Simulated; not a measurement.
# C₈H₁₆: one molecule under many settings

Aim: run C₈H₁₆ under a spread of inputs, and see what each costs and gives.

Computed with an electronic-structure code, Gaussian basis. Level: the settings change from run to run.

### Step 1. The geometry

An earlier PBE0-D4 in a triple-zeta def2 set relaxation fixed the geometry.

24 atoms, charge 0, spin multiplicity 1.

Atoms are counted from 1 here; the program's logs count them from 0.

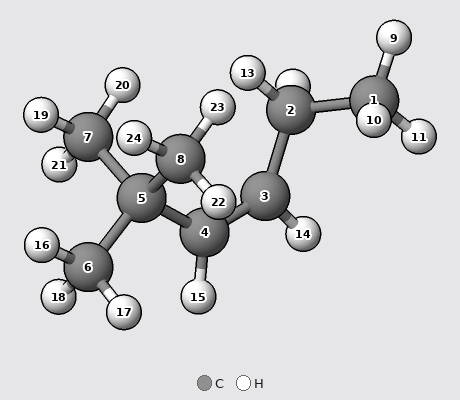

The geometry (carbon grey, hydrogen white); atoms are numbered from 1 in the order of the file.

### Step 2. PBEsol/def2-mTZVP

Set apart from the defaults: atoms shaken by 0.08 Å, a point charge of 0.50 e beside it, the search for lower states set to full.

in.yaml reads:

```yaml
crystal:
  periodic: [false, false, false]
  atoms:
    - {symbol: C, position_ang: [1.677328, -1.971115, -1.724093]}
    - {symbol: C, position_ang: [0.794625, -0.705130, -1.816333]}
    - {symbol: C, position_ang: [-0.472460, -1.091495, -1.129431]}
    - {symbol: C, position_ang: [-0.908292, -0.375306, -0.106844]}
    - {symbol: C, position_ang: [-0.676006, 0.615140, 0.665553]}
    - {symbol: C, position_ang: [-1.480517, 0.862132, 1.805793]}
    - {symbol: C, position_ang: [-0.446803, 2.042790, 0.068010]}
    - {symbol: C, position_ang: [0.769948, 0.366985, 1.503476]}
    - {symbol: H, position_ang: [2.606446, -1.675248, -2.266382]}
    - {symbol: H, position_ang: [1.960522, -2.045884, -0.755750]}
    - {symbol: H, position_ang: [1.300519, -2.807569, -2.221424]}
    - {symbol: H, position_ang: [0.558288, -0.297964, -2.849828]}
    - {symbol: H, position_ang: [1.270172, 0.142971, -1.470900]}
    - {symbol: H, position_ang: [-1.014712, -1.893951, -1.628635]}
    - {symbol: H, position_ang: [-2.001270, -0.920184, 0.271492]}
    - {symbol: H, position_ang: [-1.379922, 1.673733, 2.712960]}
    - {symbol: H, position_ang: [-1.726209, -0.003131, 2.548339]}
    - {symbol: H, position_ang: [-2.472078, 1.045920, 1.593372]}
    - {symbol: H, position_ang: [-0.166805, 2.726732, 0.833980]}
    - {symbol: H, position_ang: [0.143988, 1.955425, -0.636026]}
    - {symbol: H, position_ang: [-1.561183, 2.170487, -0.222421]}
    - {symbol: H, position_ang: [0.808867, -0.707543, 1.983085]}
    - {symbol: H, position_ang: [1.496784, 0.131116, 0.708378]}
    - {symbol: H, position_ang: [0.955156, 1.116255, 2.136201]}
basis:
  gaussian: {orbitals: def2-mTZVP, point_charges: [{charge: 0.50, position_ang: [5.863, -0.826, 0.914]}]}
hamiltonian: {xc: {name: PBEsol}}
scf: {lower_state_search: full}
```

Command:

```console
> dft run in.yaml --threads 4 --pin off --events-out ev --progress --plain --max-ram 66560MiB --backend cpu
```

The log of the run:

```text
Functional definition: PBEsol
  name "PBEsol"
  cite "Perdew et al., Phys. Rev. Lett. 100, 136406 (2008) doi:10.1103/PhysRevLett.100.136406"
  cite "Perdew, Burke & Ernzerhof, Phys. Rev. Lett. 77, 3865 (1996) doi:10.1103/PhysRevLett.77.3865"
  parent pbesol
  exchange = pbesol_x
  correlation = pbesol_c
2176 factors; their error is unknown
mean field evaluation 1: about -8470.3558 eV, gradient 1.2e2 eV
mean field evaluation 2: about -8378.4566 eV, gradient 2.1e2 eV
mean field evaluation 4: about -8501.6011 eV, gradient 3.2e1 eV
mean field evaluation 8: about -8503.9942 eV, gradient 3.2e-1 eV
mean field evaluation 16: about -8503.8456 eV, gradient 1.5e-3 eV
mean field -8503.84555430 eV, -312.5105600069 hartree, gradient 2.1e-5 eV, S^2 0.000000; 0 other end points of the search recorded, 0 dependent functions left out
reference -8503.84561135 eV, -312.5105621036 hartree; 32, 32 occupied and 168, 168 virtual orbitals, 2176 factors
Total energy: -8503.84561135 eV, -312.5105621036 hartree
```

Run time: 3.2 s. Hardware: 4 threads of AMD EPYC 7R13, shared host.

### Step 3. r2SCAN50/cc-pVTZ

Set apart from the defaults: density fitting with cc-pVTZ-jkfit, D3(BJ) with three-body dispersion.

in.yaml reads:

```yaml
crystal:
  periodic: [false, false, false]
  atoms:
    - {symbol: C, position_ang: [1.731040, -1.869783, -1.766215]}
    - {symbol: C, position_ang: [0.759075, -0.695444, -1.815615]}
    - {symbol: C, position_ang: [-0.538582, -1.018107, -1.148575]}
    - {symbol: C, position_ang: [-1.088911, -0.487966, -0.059034]}
    - {symbol: C, position_ang: [-0.582961, 0.623228, 0.841329]}
    - {symbol: C, position_ang: [-1.575480, 0.789645, 1.992492]}
    - {symbol: C, position_ang: [-0.505028, 1.949414, 0.079864]}
    - {symbol: C, position_ang: [0.783930, 0.276533, 1.437899]}
    - {symbol: H, position_ang: [2.650861, -1.645571, -2.311509]}
    - {symbol: H, position_ang: [1.995600, -2.110698, -0.733941]}
    - {symbol: H, position_ang: [1.287841, -2.765025, -2.210204]}
    - {symbol: H, position_ang: [0.558144, -0.445904, -2.864609]}
    - {symbol: H, position_ang: [1.225759, 0.186527, -1.376870]}
    - {symbol: H, position_ang: [-1.094446, -1.823149, -1.628189]}
    - {symbol: H, position_ang: [-2.048497, -0.906001, 0.239819]}
    - {symbol: H, position_ang: [-1.253154, 1.584186, 2.670525]}
    - {symbol: H, position_ang: [-1.662254, -0.134068, 2.571282]}
    - {symbol: H, position_ang: [-2.569906, 1.047840, 1.618060]}
    - {symbol: H, position_ang: [-0.190795, 2.754529, 0.751117]}
    - {symbol: H, position_ang: [0.204695, 1.904385, -0.747265]}
    - {symbol: H, position_ang: [-1.480658, 2.214753, -0.334412]}
    - {symbol: H, position_ang: [0.737552, -0.667555, 1.985987]}
    - {symbol: H, position_ang: [1.555443, 0.179907, 0.673184]}
    - {symbol: H, position_ang: [1.100721, 1.058333, 2.134871]}
basis:
  gaussian: {orbitals: cc-pVTZ, fitting: {mean_field: cc-pVTZ-jkfit}}
hamiltonian: {xc: {name: r2SCAN50}, dispersion: d3bjatm}
output: {forces: true}
```

Command:

```console
> dft run in.yaml --threads 4 --pin off --events-out ev --progress --plain --max-ram 66560MiB --backend cuda --devices 0, --max-vram 37GiB
```

The log of the run, shortened:

```text
Functional definition: r2SCAN50
  name "r2SCAN50"
  cite "Bursch, Neugebauer, Ehlert & Grimme, J. Chem. Phys. 156, 134105 (2022) doi:10.1063/5.0086040"
  cite "Furness, Kaplan, Ning, Perdew & Sun, J. Phys. Chem. Lett. 11, 8208 (2020) doi:10.1021/acs.jpclett.0c02405"
  cite "Furness, Kaplan, Ning, Perdew & Sun, J. Phys. Chem. Lett. 11, 9248 (2020) doi:10.1021/acs.jpclett.0c03077"
  parent r2scan
[...]
1112 factors; integrals over basis functions are off by at most 6.9e-1 eV
[...]
mean field -8553.49055374 eV, -314.3349800857 hartree, gradient 4.9e-5 eV, S^2 0.000000; 0 other end points of the search recorded, 0 dependent functions left out
[...]
reference -8553.49056284 eV, -314.3349804202 hartree; 32, 32 occupied and 432, 432 virtual orbitals, 1112 factors
Total energy: -8553.71859008 eV, -314.3433602669 hartree
[...]
Atom 14 at    -2.048497    -0.906001     0.239819 Å, force     0.307488     0.127363    -0.107492 eV/Å
Atom 15 at    -1.253154     1.584186     2.670525 Å, force    -0.084827    -0.238081    -0.214765 eV/Å
Atom 16 at    -1.662254    -0.134068     2.571282 Å, force     0.033969     0.271061    -0.182622 eV/Å
Atom 17 at    -2.569906     1.047840     1.618060 Å, force     0.303330    -0.079222     0.099030 eV/Å
Atom 18 at    -0.190795     2.754529     0.751117 Å, force    -0.092543    -0.249935    -0.190198 eV/Å
Atom 19 at     0.204695     1.904385    -0.747265 Å, force    -0.213482     0.003451     0.254095 eV/Å
Atom 20 at    -1.480658     2.214753    -0.334412 Å, force     0.287947    -0.090986     0.130932 eV/Å
Atom 21 at     0.737552    -0.667555     1.985987 Å, force     0.000154     0.282478    -0.166918 eV/Å
Atom 22 at     1.555443     0.179907     0.673184 Å, force    -0.243539     0.026648     0.218282 eV/Å
Atom 23 at     1.100721     1.058333     2.134871 Å, force    -0.107253    -0.226319    -0.210325 eV/Å
Dipole moment:     0.051435     0.015797    -0.022714 e Å
```

It took 9 s on 1 × H100 (card shared with other runs) with 4 threads of AMD EPYC 7R13, shared host.

Largest force 0.388 eV/Å, dipole 0.28 D.

### Step 4. PBE-QIDH/def2-TZVP

Set apart from the defaults: charge +1, multiplicity 2, a point charge of 1.00 e beside it, high accuracy.

Edit in.yaml of step 3 so:

```diff
@@ -28,4 +28,7 @@
 basis:
-  gaussian: {orbitals: cc-pVTZ, fitting: {mean_field: cc-pVTZ-jkfit}}
-hamiltonian: {xc: {name: r2SCAN50}, dispersion: d3bjatm}
+  gaussian: {orbitals: def2-TZVP, point_charges: [{charge: 1.00, position_ang: [7.088, -0.098, -0.113]}]}
+total_charge: 1
+magnetization: {spin_polarized: true, initial_magnetization: 1}
+hamiltonian: {xc: {name: PBE-QIDH}}
+accuracy: high
 output: {forces: true}
```

The command is unchanged.

The log of the run, shortened:

```text
Functional definition: PBE-QIDH
  name "PBE-QIDH"
  cite "Brémond, Sancho-García, Pérez-Jiménez & Adamo, J. Chem. Phys. 141, 031101 (2014) doi:10.1063/1.4890314"
  cite "Perdew, Burke & Ernzerhof, Phys. Rev. Lett. 77, 3865 (1996) doi:10.1103/PhysRevLett.77.3865"
[...]
6638 factors; integrals over basis functions are off by at most 4.4e-8 eV
[...]
mean field -8523.87770620 eV, -313.2467280112 hartree, gradient 9.9e-8 eV, S^2 0.754562; 0 other end points of the search recorded, 0 dependent functions left out
8 core orbitals not correlated: weight in the atoms' cores, before any rotation towards them, 1.000 or more for the frozen orbitals, at most 0.000 for the correlated occupied ones
reference -8523.87770787 eV, -313.2467280723 hartree; 24, 23 occupied and 312, 313 virtual orbitals, 6638 factors
second order -39.54546551 eV of doubles, -0.00000000 eV of singles
[...]
Atom 14 at    -2.048497    -0.906001     0.239819 Å, force     0.029616     0.056996    -0.049200 eV/Å
Atom 15 at    -1.253154     1.584186     2.670525 Å, force    -0.029258    -0.162575    -0.187911 eV/Å
Atom 16 at    -1.662254    -0.134068     2.571282 Å, force     0.018131     0.152382    -0.034096 eV/Å
Atom 17 at    -2.569906     1.047840     1.618060 Å, force     0.146976     0.005668     0.080621 eV/Å
Atom 18 at    -0.190795     2.754529     0.751117 Å, force    -0.086108    -0.324975     0.024624 eV/Å
Atom 19 at     0.204695     1.904385    -0.747265 Å, force    -0.061273     0.094216     0.087756 eV/Å
Atom 20 at    -1.480658     2.214753    -0.334412 Å, force     0.147251     0.032386     0.093048 eV/Å
Atom 21 at     0.737552    -0.667555     1.985987 Å, force     0.021963     0.157092     0.002559 eV/Å
Atom 22 at     1.555443     0.179907     0.673184 Å, force    -0.036531     0.044723     0.081782 eV/Å
Atom 23 at     1.100721     1.058333     2.134871 Å, force    -0.263368    -0.085930    -0.174662 eV/Å
Dipole moment:    -0.448137    -0.345559    -0.375006 e Å
```

It took 69 s on 1 × H100 (card shared with other runs) with 4 threads of AMD EPYC 7R13, shared host; peak host memory 5.7 GiB.

Largest force 5.158 eV/Å, ⟨S²⟩ 0.755.

### Step 5. CAM-B3LYP/cc-pVTZ

This run has multiplicity 3, a grid of angular degree 23, relativity set to none.

Edit in.yaml of step 4 so:

```diff
@@ -28,7 +28,5 @@
 basis:
-  gaussian: {orbitals: def2-TZVP, point_charges: [{charge: 1.00, position_ang: [7.088, -0.098, -0.113]}]}
-total_charge: 1
-magnetization: {spin_polarized: true, initial_magnetization: 1}
-hamiltonian: {xc: {name: PBE-QIDH}}
-accuracy: high
+  gaussian: {orbitals: cc-pVTZ, final_grid: {core_spheres: 8, valence_spheres: 7, degree: 23}}
+magnetization: {spin_polarized: true, initial_magnetization: 2}
+hamiltonian: {xc: {name: CAM-B3LYP}, pseudopotentials: {relativity: none}}
 output: {forces: true}
```

The command is unchanged.

The log of the run, shortened:

```text
Functional definition: CAM-B3LYP
  name "CAM-B3LYP"
  cite "Yanai, Tew & Handy, Chem. Phys. Lett. 393, 51 (2004) doi:10.1016/j.cplett.2004.06.011"
  cite "Iikura, Tsuneda, Yanai & Hirao, J. Chem. Phys. 115, 3540 (2001) doi:10.1063/1.1383587"
  cite "Becke, Phys. Rev. A 38, 3098 (1988) doi:10.1103/PhysRevA.38.3098"
  cite "Lee, Yang & Parr, Phys. Rev. B 37, 785 (1988) doi:10.1103/PhysRevB.37.785"
  cite "Vosko, Wilk & Nusair, Can. J. Phys. 58, 1200 (1980) doi:10.1139/p80-159"
[...]
  # Exact exchange under (alpha + beta erf(omega r))/r, Becke's under what is left of 1/r.
[...]
2272 factors; their error is unknown
646 factors; integrals over basis functions are off by at most 8.5e-6 eV
[...]
mean field -8550.54437970 eV, -314.2267101867 hartree, gradient 1.5e-5 eV, S^2 2.007399; 0 other end points of the search recorded, 0 dependent functions left out
[...]
Atom 14 at    -2.048497    -0.906001     0.239819 Å, force     0.138734     0.177926     0.054515 eV/Å
Atom 15 at    -1.253154     1.584186     2.670525 Å, force    -0.029600    -0.063332    -0.054090 eV/Å
Atom 16 at    -1.662254    -0.134068     2.571282 Å, force     0.016711     0.096655    -0.063604 eV/Å
Atom 17 at    -2.569906     1.047840     1.618060 Å, force     0.097316    -0.025206     0.038522 eV/Å
Atom 18 at    -0.190795     2.754529     0.751117 Å, force    -0.003679    -0.051826    -0.069150 eV/Å
Atom 19 at     0.204695     1.904385    -0.747265 Å, force    -0.043579     0.047777     0.071568 eV/Å
Atom 20 at    -1.480658     2.214753    -0.334412 Å, force     0.085622    -0.014504     0.051175 eV/Å
Atom 21 at     0.737552    -0.667555     1.985987 Å, force     0.002356     0.093959    -0.024337 eV/Å
Atom 22 at     1.555443     0.179907     0.673184 Å, force    -0.032688     0.016785     0.096108 eV/Å
Atom 23 at     1.100721     1.058333     2.134871 Å, force    -0.006351    -0.065121    -0.060259 eV/Å
Dipole moment:     0.028096     0.010383    -0.020154 e Å
```

It took 14 s on 1 × H100 (card shared with other runs) with 4 threads of AMD EPYC 7R13, shared host; peak host memory 1.2 GiB.

Largest force 10.221 eV/Å, dipole 0.17 D, ⟨S²⟩ 2.007.

### Step 6. r2SCAN0/6-31G*

Set apart from the defaults: charge -1, multiplicity 2, a grid of angular degree 11.

Edit in.yaml of step 5 so:

```diff
@@ -28,5 +28,6 @@
 basis:
-  gaussian: {orbitals: cc-pVTZ, final_grid: {core_spheres: 8, valence_spheres: 7, degree: 23}}
-magnetization: {spin_polarized: true, initial_magnetization: 2}
-hamiltonian: {xc: {name: CAM-B3LYP}, pseudopotentials: {relativity: none}}
+  gaussian: {orbitals: "6-31G*", final_grid: {core_spheres: 5, valence_spheres: 4, degree: 11}}
+total_charge: -1
+magnetization: {spin_polarized: true, initial_magnetization: 1}
+hamiltonian: {xc: {name: r2SCAN0}}
 output: {forces: true}
```

Command:

```console
> dft run in.yaml --threads 4 --pin off --events-out ev --progress --plain --max-ram 66560MiB --backend cpu
```

The log of the run, shortened:

```text
Functional definition: r2SCAN0
  name "r2SCAN0"
  cite "Bursch, Neugebauer, Ehlert & Grimme, J. Chem. Phys. 156, 134105 (2022) doi:10.1063/5.0086040"
  cite "Furness, Kaplan, Ning, Perdew & Sun, J. Phys. Chem. Lett. 11, 8208 (2020) doi:10.1021/acs.jpclett.0c02405"
  cite "Furness, Kaplan, Ning, Perdew & Sun, J. Phys. Chem. Lett. 11, 9248 (2020) doi:10.1021/acs.jpclett.0c03077"
  parent r2scan
[...]
1665 factors; integrals over basis functions are off by at most 7.6e-4 eV
[...]
mean field -8547.99046196 eV, -314.1328554411 hartree, gradient 5.0e-5 eV, S^2 0.755216; 0 other end points of the search recorded, 0 dependent functions left out
[...]
reference -8547.99047298 eV, -314.1328558458 hartree; 33, 32 occupied and 119, 120 virtual orbitals, 1665 factors
Total energy: -8547.99047298 eV, -314.1328558458 hartree
[...]
Atom 14 at    -2.048497    -0.906001     0.239819 Å, force    -0.084759     0.113310     0.099628 eV/Å
Atom 15 at    -1.253154     1.584186     2.670525 Å, force     0.033051     0.131954     0.128166 eV/Å
Atom 16 at    -1.662254    -0.134068     2.571282 Å, force     0.072009    -0.048972    -0.038000 eV/Å
Atom 17 at    -2.569906     1.047840     1.618060 Å, force     0.000017    -0.042362    -0.159046 eV/Å
Atom 18 at    -0.190795     2.754529     0.751117 Å, force     0.161090     0.428710     0.045758 eV/Å
Atom 19 at     0.204695     1.904385    -0.747265 Å, force    -0.034280    -0.064233    -0.085494 eV/Å
Atom 20 at    -1.480658     2.214753    -0.334412 Å, force    -0.046961    -0.094559     0.019156 eV/Å
Atom 21 at     0.737552    -0.667555     1.985987 Å, force    -0.086552    -0.005429    -0.010137 eV/Å
Atom 22 at     1.555443     0.179907     0.673184 Å, force    -0.110795     0.083003    -0.140267 eV/Å
Atom 23 at     1.100721     1.058333     2.134871 Å, force     0.259266     0.166260     0.208193 eV/Å
Dipole moment:     0.215771     0.390209     0.408197 e Å
```

It took 5.5 s on 4 threads of AMD EPYC 7R13, shared host.

Largest force 5.486 eV/Å, ⟨S²⟩ 0.755.

### Step 7. revPBE/cc-pVTZ

Set apart from the defaults: charge -1, multiplicity 2, D4 dispersion, the search for lower states set to full.

Edit in.yaml of step 6 so:

```diff
@@ -28,6 +28,7 @@
 basis:
-  gaussian: {orbitals: "6-31G*", final_grid: {core_spheres: 5, valence_spheres: 4, degree: 11}}
+  gaussian: {orbitals: cc-pVTZ}
 total_charge: -1
 magnetization: {spin_polarized: true, initial_magnetization: 1}
-hamiltonian: {xc: {name: r2SCAN0}}
+hamiltonian: {xc: {name: revPBE}, dispersion: d4}
+scf: {lower_state_search: full}
 output: {forces: true}
```

Command:

```console
> dft run in.yaml --threads 4 --pin off --events-out ev --progress --plain --max-ram 66560MiB --backend cuda --devices 0, --max-vram 37GiB
```

The log of the run, shortened:

```text
Functional definition: revPBE
  name "revPBE"
  cite "Zhang & Yang, Phys. Rev. Lett. 80, 890 (1998) doi:10.1103/PhysRevLett.80.890"
  cite "Perdew, Burke & Ernzerhof, Phys. Rev. Lett. 77, 3865 (1996) doi:10.1103/PhysRevLett.77.3865"
[...]
2272 factors; their error is unknown
[...]
mean field -8555.13076256 eV, -314.3952566481 hartree, gradient 9.3e-6 eV, S^2 0.751069; 6 other end points of the search recorded, 0 dependent functions left out
[...]
reference -8555.13084138 eV, -314.3952595446 hartree; 33, 32 occupied and 431, 432 virtual orbitals, 2272 factors
Total energy: -8557.22039354 eV, -314.4720491705 hartree
Atom 0 at     1.731040    -1.869783    -1.766215 Å, force    -0.129853     0.040067     0.099969 eV/Å
Atom 1 at     0.759075    -0.695444    -1.815615 Å, force    -0.688839    -0.292394     0.499926 eV/Å
[...]
Atom 14 at    -2.048497    -0.906001     0.239819 Å, force    -0.294666     0.018035     0.153838 eV/Å
Atom 15 at    -1.253154     1.584186     2.670525 Å, force     0.088440     0.255938     0.224243 eV/Å
Atom 16 at    -1.662254    -0.134068     2.571282 Å, force     0.011713    -0.276415     0.162273 eV/Å
Atom 17 at    -2.569906     1.047840     1.618060 Å, force    -0.326503     0.046268    -0.240395 eV/Å
Atom 18 at    -0.190795     2.754529     0.751117 Å, force     0.210007     0.492832     0.338739 eV/Å
Atom 19 at     0.204695     1.904385    -0.747265 Å, force     0.222603    -0.018815    -0.222295 eV/Å
Atom 20 at    -1.480658     2.214753    -0.334412 Å, force    -0.343989    -0.008098    -0.110433 eV/Å
Atom 21 at     0.737552    -0.667555     1.985987 Å, force    -0.041245    -0.276056     0.134903 eV/Å
Atom 22 at     1.555443     0.179907     0.673184 Å, force     0.173708    -0.051335    -0.231043 eV/Å
Atom 23 at     1.100721     1.058333     2.134871 Å, force     0.159889     0.189715     0.189984 eV/Å
Dipole moment:    -0.102732     0.160427     0.521571 e Å
```

It took 24 s on 1 × H100 (card shared with other runs) with 4 threads of AMD EPYC 7R13, shared host; peak host memory 1.2 GiB.

Largest force 2.604 eV/Å, ⟨S²⟩ 0.751.

### Step 8. PBE/6-31G

Set apart from the defaults: charge +1, multiplicity 2, a grid of angular degree 47, D4 dispersion.

Edit in.yaml of step 7 so:

```diff
@@ -28,7 +28,6 @@
 basis:
-  gaussian: {orbitals: cc-pVTZ}
-total_charge: -1
+  gaussian: {orbitals: 6-31G, final_grid: {core_spheres: 20, valence_spheres: 16, degree: 47}}
+total_charge: 1
 magnetization: {spin_polarized: true, initial_magnetization: 1}
-hamiltonian: {xc: {name: revPBE}, dispersion: d4}
-scf: {lower_state_search: full}
+hamiltonian: {xc: {name: PBE}, dispersion: d4}
 output: {forces: true}
```

Command:

```console
> dft run in.yaml --threads 4 --pin off --events-out ev --progress --plain --max-ram 66560MiB --backend cpu
```

The log of the run, shortened:

```text
Functional definition: PBE
  name "PBE"
  cite "Perdew, Burke & Ernzerhof, Phys. Rev. Lett. 77, 3865 (1996) doi:10.1103/PhysRevLett.77.3865"
  parent pbe
[...]
1528 factors; integrals over basis functions are off by at most 1.9e-4 eV
[...]
mean field -8534.29681358 eV, -313.6296231451 hartree, gradient 1.3e-5 eV, S^2 0.751158; 6 other end points of the search recorded, 0 dependent functions left out
[...]
reference -8534.29684951 eV, -313.6296244652 hartree; 32, 31 occupied and 72, 73 virtual orbitals, 1528 factors
Total energy: -8534.82831318 eV, -313.6491553950 hartree
Atom 0 at     1.731040    -1.869783    -1.766215 Å, force     0.232368    -0.942833    -0.041803 eV/Å
Atom 1 at     0.759075    -0.695444    -1.815615 Å, force    -0.797176     0.860872     0.820540 eV/Å
Atom 2 at    -0.538582    -1.018107    -1.148575 Å, force     2.507123    -1.535902    -3.945385 eV/Å
[...]
Atom 14 at    -2.048497    -0.906001     0.239819 Å, force    -0.390447    -0.072849     0.148957 eV/Å
Atom 15 at    -1.253154     1.584186     2.670525 Å, force     0.086746     0.195309     0.154965 eV/Å
Atom 16 at    -1.662254    -0.134068     2.571282 Å, force    -0.048699    -0.279036     0.237549 eV/Å
Atom 17 at    -2.569906     1.047840     1.618060 Å, force    -0.355776     0.107335    -0.062762 eV/Å
Atom 18 at    -0.190795     2.754529     0.751117 Å, force     0.112694     0.038817     0.349341 eV/Å
Atom 19 at     0.204695     1.904385    -0.747265 Å, force     0.268896     0.090641    -0.271054 eV/Å
Atom 20 at    -1.480658     2.214753    -0.334412 Å, force    -0.310691     0.072045    -0.081147 eV/Å
Atom 21 at     0.737552    -0.667555     1.985987 Å, force    -0.056202    -0.263157     0.197007 eV/Å
Atom 22 at     1.555443     0.179907     0.673184 Å, force     0.343566     0.006725    -0.188920 eV/Å
Atom 23 at     1.100721     1.058333     2.134871 Å, force    -0.082966     0.301159     0.122946 eV/Å
Dipole moment:    -0.125106    -0.252504    -0.325043 e Å
```

It took 7 s on 4 threads of AMD EPYC 7R13, shared host.

Largest force 4.920 eV/Å, ⟨S²⟩ 0.751.

[end of part 1 of 2]
